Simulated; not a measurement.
Run report: PbO, single-point calculation

System: PbO (P4/nmm, 4 atoms in the cell).
Method: DFT r2SCAN, scalar-relativistic, plane waves, PAW, no spin polarisation.

The structure derives from an entry of the Crystallography Open Database. It belongs to a series of runs on one base structure; here: band edges of the strained film's bulk. Figures and captions count atoms from 1; the log counts them from 0 in places.

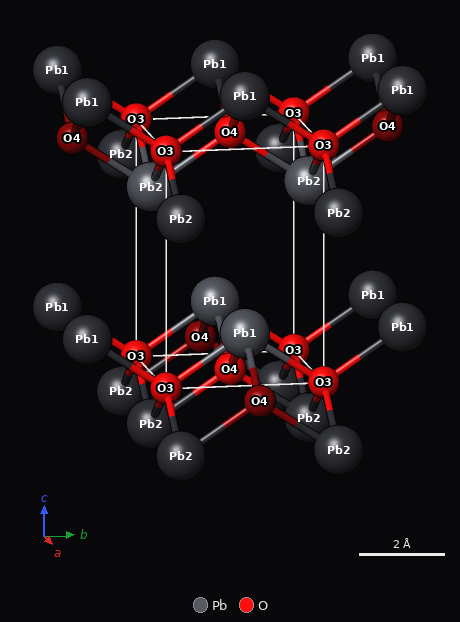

**Figure 1.** The structure (ball-and-stick view of the cell of the calculation, seen slightly off an axis; neighbours outside the cell are drawn fainter; atoms are numbered from 1 in the order of the input). An atom can appear more than once, as a periodic image. Near neighbours in the periodic cell (some may lie outside the picture): Pb has 4 O at 2.28 Å; O has 4 Pb at 2.28 Å.

## Input file
```yaml
crystal:
  lattice:
    - [3.8080256431, 0.0, 0.0]
    - [0.0, 3.8080256431, 0.0]
    - [0.0, 0.0, 5.7442923063]
  atoms:
    - { symbol: Pb, position: [0.0, 0.5, 0.22176785] }
    - { symbol: Pb, position: [0.5, 0.0, 0.78503215] }
    - { symbol: O, position: [0.0, 0.0, 0.0034] }
    - { symbol: O, position: [0.5, 0.5, 0.0034] }
basis:
  ecutwfc: 500
kpoints:
  mp_grid: { grid: [9, 9, 6] }
  band_path: { path: [VBM, CBM], npoints: 2 }
hamiltonian:
  xc: r2scan
scf:
  occupations: { method: gaussian, width: 0.02 }
output:
  forces: true
  stress: true
  eigenvalues: true
```

Launch command:
```bash
dft run input.yaml --threads 2 --pin off --max-ram 5120MiB --backend cpu --events-out ev --progress --plain --runs-dir out
```

## Output
```
Engine: dft, aarch64-unknown-linux-gnu
Pseudopotentials: kind: paw
Pseudopotential: Pb, paw, valence charge 14, recommended cutoff 500 eV (meta_gga), Pb.paw
Pseudopotential: O, paw, valence charge 6, recommended cutoff 500 eV (meta_gga), O.paw
Functional definition: r2SCAN
  parameter k0 = 0.174
  parameter k1 = 0.065
  parameter a1 = 4.9479
  exchange = r2scan_x(k0 = k0, k1 = k1, a1 = a1)
  correlation = r2scan_c
Crystal: 4 atoms, lattice volume = 83.298 Å³
Basis set: ecut = 500 eV, 2133 PW (Γ), exchange–correlation on 120×120×180 points (64 copies of the dense FFT grid, shifted against one another)
Bands: 24, of which v1, the nominal top of the filled ones, is band 20 counted from 1 (19 counted from 0)
Symmetry: 16 space group operations
Space group: P4/nmm (ITA 129), of the structure as read, at distance tolerance 4.4e-5 Å
k-points: 60 of 486
Non-local potential: Pb, projectors of the file, l = 0: 2, l = 1: 2, l = 2: 2, l = 3: 2
Non-local potential: O, projectors of the file, l = 0: 2, l = 1: 2, l = 2: 1
PAW form: soft (Blöchl's): semilocal exchange-correlation on the pseudo side does not see the compensation charge
PAW frozen core: Pb, regenerated for the run's functional (the file was generated under x = pbe(κ = 0.804, μ = 0.2195149727645171), c = pbe(β = 0.06672455060314922))
PAW frozen core: O, regenerated for the run's functional (the file was generated under x = pbe(κ = 0.804, μ = 0.2195149727645171), c = pbe(β = 0.06672455060314922))
PAW one-centre angular grid: Pb, 590 points (default); XC on 160 Gauss nodes
PAW one-centre angular grid: O, 302 points (default); XC on 160 Gauss nodes
Initial density: superposition of atomic densities (neutral atoms: chi_scale 0, normalization atom), corrected by the library's trained network
Initial wavefunctions: pseudopotential atomic-orbital guess
Functional: x = r2scan, c = r2scan; τ floored in thin density (d = 2e-4 eV/Å³)
SCF iter   1: F=—  HF=-24978.465846 eV  |F-HF|=—  |Δ(HF+E_count)|=         —  Δρ=9.38e-3  dr2=6.72e-2  dr2_τ=1.20e-1  ethr=1.77e-3  ⟨swp⟩=6.5  Hψ=6691  notcnv=0
preconditioner: auto → Resta (q_TF=auto, 2.414 Å⁻¹)  ε∞=3.5  [insulator: Δε(μ)=2.064 eV  Ē_g=16.321 eV  σ=0.020 eV  W_gap=1.00  n_scr=20 (ndim 8)  ℏωp=25.7 eV  f_vac=0.083  D(μ)=0.00/eV (n_scr^D=0)  ε∞_Penn≈3.5]
SCF iter   2: F=—  HF=-24978.531233 eV  |F-HF|=—  |Δ(HF+E_count)|=   6.54e-2  Δρ=5.01e-3  dr2=9.70e-3  dr2_τ=1.66e-3  ethr=1.68e-4  ⟨swp⟩=2.9  Hψ=3486  notcnv=0
SCF iter   3: F=—  HF=-24978.530835 eV  |F-HF|=—  |Δ(HF+E_count)|=   3.99e-4  Δρ=1.62e-3  dr2=1.73e-3  dr2_τ=1.82e-4  ethr=2.42e-5  ⟨swp⟩=3.1  Hψ=2710  notcnv=0
SCF iter   4: F=—  HF=-24978.530791 eV  |F-HF|=—  |Δ(HF+E_count)|=   4.37e-5  Δρ=4.59e-4  dr2=1.05e-4  dr2_τ=1.48e-5  ethr=4.33e-6  ⟨swp⟩=2.5  Hψ=2363  notcnv=0
SCF iter   5: F=—  HF=-24978.530819 eV  |F-HF|=—  |Δ(HF+E_count)|=   2.74e-5  Δρ=1.27e-4  dr2=1.51e-5  dr2_τ=9.50e-7  ethr=2.61e-7  ⟨swp⟩=2.0  Hψ=1920  notcnv=0
SCF iter   6: F=—  HF=-24978.530822 eV  |F-HF|=—  |Δ(HF+E_count)|=   3.25e-6  Δρ=2.30e-5  dr2=4.84e-7  dr2_τ=2.74e-8  ethr=3.77e-8  ⟨swp⟩=2.3  Hψ=2159  notcnv=0
SCF iter   7: F=-24978.530822 eV  HF=-24978.530822 eV  |F-HF|=4.14e-8  |Δ(HF+E_count)|=   4.44e-7  Δρ=9.31e-6  dr2=9.15e-8  dr2_τ=4.26e-9  ethr=2.50e-10  ⟨swp⟩=8.0  Hψ=7452  notcnv=0
SCF 1 converged in 7 iterations: F = -24978.530822 eV  dr2 = 9.15e-8
  greatest PAW one-centre occupation: 0.982 electrons in one spin orbital (limit 2), on the Pb atom at site 1 (counted from 0), in its partial waves of l = 2
NSCF: frozen V_eff on 40 k-points
NSCF: frozen V_eff on 40 k-points
NSCF: frozen V_eff on 40 k-points
NSCF: frozen V_eff on 28 k-points
NSCF: frozen V_eff on 14 k-points
NSCF: frozen V_eff on 10 k-points
NSCF: frozen V_eff on 10 k-points
NSCF: frozen V_eff on 10 k-points
NSCF: frozen V_eff on 5 k-points
NSCF: frozen V_eff on 3 k-points
SCF converged after 7 iterations
Free energy (F): -24978.530822 eV
Harris-Foulkes:  -24978.530822 eV  (|F-HF|=4.14e-8)
Internal energy: -24978.530822 eV  (E = F + TS)
E sigma→0 (E₀):  -24978.530822 eV
Fermi energy:    8.848172 eV
--- Per-component energies (eV) ---
  E_band       = -152.459072
  E_kinetic    = 932.645836
  E_local      = -3562.189136  (includes V_loc(G=0)·N_el)
  E_nonlocal   = 799.664694
  E_hartree    = 1454.966371
  E_xc         = -562.644176
  E_vxc        = -500.483614  (∫ρ·V_xc dr)
  E_paw        = -21191.501973  (= ΣΔE_a)
  E_vpaw       = -766.580225  (= ΣTr[D̂ρ^β])
  E_aug_tail   = 0.002032  (compensation charges beyond the density's cutoff)
  E_vtau       = 34.544233  (kinetic-family band-sum trace: ∫τ·v_τ [+ j·A + Jᵃ·Aᵃ] dr)
  E_ewald      = -2851.341593
  E_core_change = 1.867123  (= ΣΔE_core)
  E_smearing   = -0.000000  (= −TS)
  E_closure    = -0.000000  (closes the sum)
  Σ components = -24978.530822   (vs F -24978.530822, Δ=0.00e0)
--- Forces (eV/Å), atoms counted from 1 ---
  atom   1  Pb     0.00000000     0.00000000     0.00040169
  atom   2  Pb     0.00000000     0.00000000    -0.00040169
  atom   3  O      0.00000000     0.00000000     0.00000000
  atom   4  O      0.00000000     0.00000000    -0.00000000
  max |Σ_I F_I| component: 0.00e0 eV/Å
--- Stress (GPa, compression-positive) ---
        5.924059       0.000000       0.000000
        0.000000       5.924059       0.000000
        0.000000       0.000000       0.011572
  P = ⅓ Tr σ = 3.9532 GPa (39.532 kbar)
--- Band table (eV; the first three rows and the last of 60) ---
  k-point 0: bands = ["-12.0503", "-11.1295", "-8.8072", "-8.7612", "-8.7612", "-8.6798", "-8.6137", "-8.5568", "-8.5528", "-8.5479", "-8.5479", "-7.2941", "-0.3460", "1.2506", "3.3623", "3.3623", "5.8737", "6.2400", "6.2400", "7.8552", "10.5684", "12.9315", "14.3818", "14.3818"]
  k-point 1: bands = ["-12.0486", "-11.1287", "-8.8096", "-8.7558", "-8.7558", "-8.6774", "-8.6122", "-8.5573", "-8.5543", "-8.5540", "-8.5540", "-7.2925", "-0.6093", "1.6895", "3.3750", "3.3750", "5.8723", "6.2363", "6.2363", "7.4678", "10.6271", "13.1328", "13.6720", "13.6720"]
  k-point 2: bands = ["-12.0452", "-11.1272", "-8.8143", "-8.7437", "-8.7437", "-8.6725", "-8.6089", "-8.5674", "-8.5674", "-8.5583", "-8.5576", "-7.2894", "-0.9616", "2.4775", "3.4006", "3.4006", "5.8696", "6.2286", "6.2286", "6.6773", "10.7434", "13.1321", "13.1321", "13.2795"]
  k-point 59: bands = ["-11.5220", "-11.4955", "-8.7014", "-8.6963", "-8.5928", "-8.5916", "-8.5820", "-8.5798", "-8.5252", "-8.5249", "-7.7165", "-7.6592", "-0.5549", "-0.4494", "3.4508", "3.6592", "5.6170", "5.7355", "6.7052", "6.8401", "11.7129", "11.7257", "11.7525", "12.1518"]
```

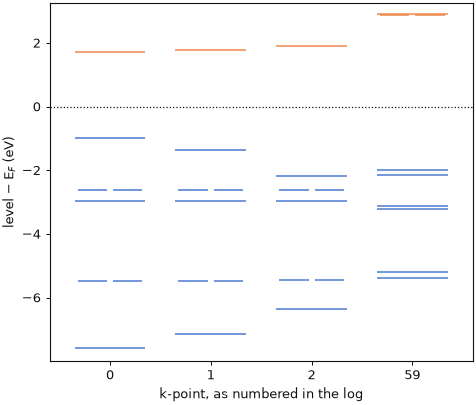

**Figure 2.** Kohn–Sham levels near the Fermi level (dotted) at the few k-points that the log prints; levels within 0.02 eV of each other stand side by side. Among these points the highest filled and lowest empty levels are 2.71 eV apart; the gap on the full mesh, 1.99 eV, has an edge at a point that isn't printed.

## Results in brief

```json
{"quantity": "outcome", "value": "converged"}
{"quantity": "space group (tolerance 0.01 Å)", "value": "P4/nmm (129)"}
{"quantity": "electrons treated", "value": "40"}
{"quantity": "free energy", "value": "−24978.5308 eV"}
{"quantity": "Fermi energy", "value": "8.848 eV"}
{"quantity": "gap on the k-point mesh", "value": "1.99 eV"}
{"quantity": "gap on the band path", "value": "1.88 eV"}
{"quantity": "pressure", "value": "3.95 GPa"}
{"quantity": "largest force (length of the vector)", "value": "under 0.001 eV/Å"}
{"quantity": "hardware", "value": "2 threads of Arm Neoverse V2, 24 GiB of memory available, shared host"}
{"quantity": "wall time", "value": "18 s (CPU time 35 s)"}
{"quantity": "peak memory", "value": "0.58 GiB"}
```

Spin–orbit coupling is left out, which matters for Pb.
